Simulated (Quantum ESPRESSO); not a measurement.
# BN: 7 runs along one coordinate

System: BN (2 atoms in the cell).
Method: Kohn-Sham DFT of a periodic cell, LDA, GBRV 1.5 LDA, no spin polarisation (Quantum ESPRESSO 7.5).

The 7 runs differ only in the geometry, by an even scaling of the cell at fixed fractional positions. The structure derives from a Materials Project entry.

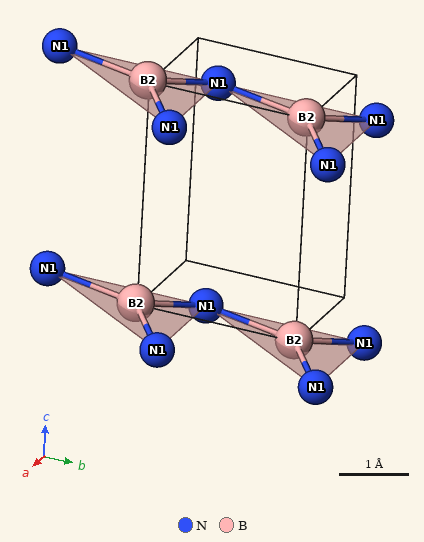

Figure 1. The structure of run 4 (polyhedral view of the cell of the calculation, seen slightly off an axis; polyhedra are completed across the faces of the cell; atoms are numbered from 1 in the order of the input). An atom can appear more than once, as a periodic image.

**Input of run 4**
```
&CONTROL
  calculation = 'scf'
  prefix = 'pwscf'
  outdir = './tmp'
  pseudo_dir = './pseudo'
  tstress = .true.
  disk_io = 'nowf'
/
&SYSTEM
  ibrav = 0
  nat = 2
  ntyp = 2
  ecutwfc = 45
  ecutrho = 360
  nbnd = 9
  occupations = 'smearing'
  smearing = 'fd'
  degauss = 0.00367493
/
&ELECTRONS
  conv_thr = 4d-10
  electron_maxstep = 120
  mixing_beta = 0.5
/
ATOMIC_SPECIES
N     14.0070 n_lda_v1.2.uspp.F.UPF
B     10.8100 b_lda_v1.4.uspp.F.UPF
CELL_PARAMETERS angstrom
   2.5080409239    0.0000000000    0.0000000000
  -1.2467107647    2.1762310413    0.0000000000
  -0.6306650796   -1.0881155206    3.0225400000
ATOMIC_POSITIONS crystal
N      0.6685060000    0.3323850000    0.9849990000
B      0.9796430000    0.9834990000    0.0018060000
K_POINTS automatic
13 13 9 0 0 0
```

Command:
```bash
OMP_NUM_THREADS=1 mpirun -n 2 pw.x -nk 2 -in pw.in > pw.out
```

Lattice vectors (Å) and fractional positions of run 4:
```
   2.508041    0.000000    0.000000
  -1.246711    2.176231    0.000000
  -0.630665   -1.088116    3.022540
N   0.668506  0.332385  0.984999
B   0.979643  0.983499  0.001806
```

Run 6 differs from it as follows:
```diff
-   2.5080409239    0.0000000000    0.0000000000
-  -1.2467107647    2.1762310413    0.0000000000
-  -0.6306650796   -1.0881155206    3.0225400000
+   2.5410452472    0.0000000000    0.0000000000
+  -1.2631167351    2.2048689444    0.0000000000
+  -0.6389642561   -1.1024344721    3.0623148244
```

**Results, with one run withheld**

| run | volume per atom (Å³) | free energy per atom, from the lowest run given (meV) | pressure (GPa) | gap on the mesh (eV) |
| --- | --- | --- | --- | --- |
| 1 | 7.754 | 18.05 | 15.16 | 2.59 |
| 2 | 7.919 | 5.76 | 8.53 | 2.61 |
| 3 | 8.084 | 0.00 | 2.49 | 2.62 |
| 4 | 8.249 | 0.19 | −3.02 | 2.64 |
| 5 | 8.414 | 5.80 | −8.04 | 2.65 |
| 6 | 8.579 | ? | ? | ? |
| 7 | 8.744 | 31.43 | −16.80 | 2.66 |

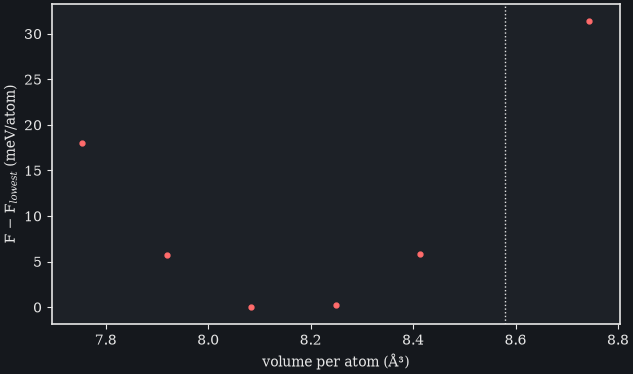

Figure 2. Free energy per atom of the runs given; the dotted line marks run 6.

What should run 6 give?

A cubic polynomial in V^(−2/3) (the Birch–Murnaghan form), fitted to the 6 runs given, misses them by under 0.01 meV per atom. With x = V^(−2/3) − 0.24625 Å⁻², it reads F = −0.56383 − 238.76 x + 2.5779e+05 x² − 2.222e+05 x³ (meV per atom). At run 6 it gives 16.36 meV per atom, and the run itself gives 16.35. The slope of the fit gives a pressure −dF/dV of −12.51 GPa there, and the run prints −12.62 GPa. The two needn't agree exactly: the fit is approximate, and the printed stress is taken on a finite basis. The fit has its minimum at 8.160 Å³ per atom, where V d²F/dV² gives 274 GPa. Cell shape and fractional positions are held, so this is the stiffness under even scaling; the relaxed bulk modulus wasn't computed and can be far lower in a crystal of layers, chains or molecules like this one. The gap on the mesh goes, without turning, from 2.59 eV in run 1 to 2.66 eV in run 7; run 6 has 2.66 eV. These are gaps of this functional on this mesh, which can miss the band edges; they aren't the measured gap.

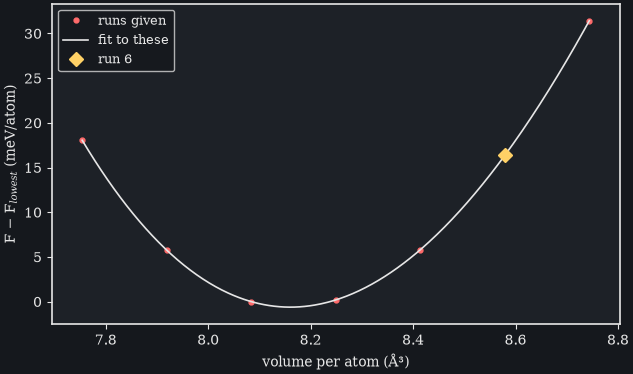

Figure 3. The fit and the withheld run.

**Some lines of the output (run 6)**
```
[...]
     unit-cell volume          =     115.7822 (a.u.)^3
     number of k points=  1463  Fermi-Dirac smearing, width (Ry)=  0.0037
     total energy              =     -26.63936012 Ry
     total energy              =     -26.71499827 Ry
     total energy              =     -26.72134752 Ry
     total energy              =     -26.72172709 Ry
     total energy              =     -26.72174842 Ry
     total energy              =     -26.72174978 Ry
     total energy              =     -26.72174985 Ry
     the Fermi energy is     6.6680 ev
!    total energy              =     -26.72174985 Ry
     The total energy is F=E-TS. E is the sum of the following terms:
     Computing stress (Cartesian axis) and pressure
          total   stress  (Ry/bohr**3)                   (kbar)     P=     -126.23
```

Time and hardware: 7 timed runs behind this (LDA single point; inputs of 2 atoms) took 34 to 80 s of wall time each (median 72 s), on 2 MPI ranks of Intel Xeon Platinum 8259CL (Skylake/Cascade Lake). The hosts were shared with other jobs.
